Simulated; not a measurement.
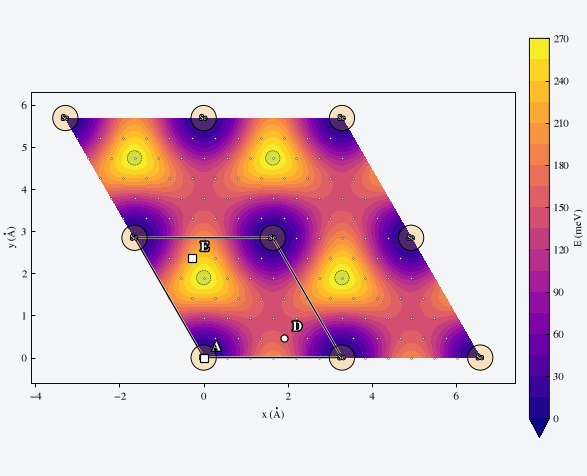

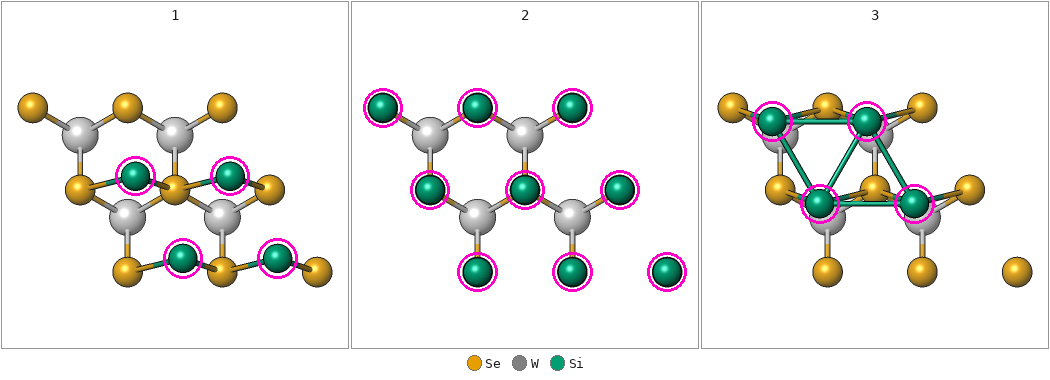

Si on a two-dimensional sheet of WSe₂ (1H type) (3 atoms of substrate and one adsorbate in a 1 × 1 cell). 
- Si is moved over the surface cell; relaxed at each place: the height of the adsorbate's atoms; substrate rigid; the origin of the map has the adsorbate above Se3.
- Places are given modulo a cell vector. The map is drawn in real space over the plane of the surface.
- The scan uses a 6 × 6 grid; 10 points were computed and 26 follow by symmetry.
- Energies are in meV, from the lowest grid point.
- With one adsorbate in each 1 × 1 cell, its nearest image is 3.3 Å away, so neighbouring adsorbates interact.
- Method: DFT PBE+D3(BJ), scalar-relativistic, plane waves, PAW. Settings: cutoff 420 eV, k-mesh 9×9×1, gaussian smearing 0.05 eV, spin-polarised.

The picture shows filled contours, dots at the grid points, labelled circles for the atoms of the top layer and small ones for the second layer, the outline of one cell of the 2 × 2 shown, lettered points. Between grid points the surface is interpolated. The numbered pictures are the structures at these points, in random order. Rings mark the moved atoms.

### Which structure belongs to which point?

A is structure 2: the top site over a surface Se atom, (0/6, 0/6) of the cell vectors, 0 meV; D is structure 1: (4/6, 1/6) of the cell vectors [nearest 1 Se at 2.85 Å], 150 meV; E is structure 3: (2/6, 5/6) of the cell vectors [nearest 1 Se at 2.91 Å], 222 meV.

PAW datasets: the set soft_1.

The run behind this (4 atoms in its input) needed 42 min of wall time on one thread of Arm Neoverse V1. Launch command: `dft run input.yaml --threads 1 --pin off --max-ram 3072MiB --backend cpu --events-out ev --progress --plain --runs-dir out`. The host was shared, and the program was a development build.
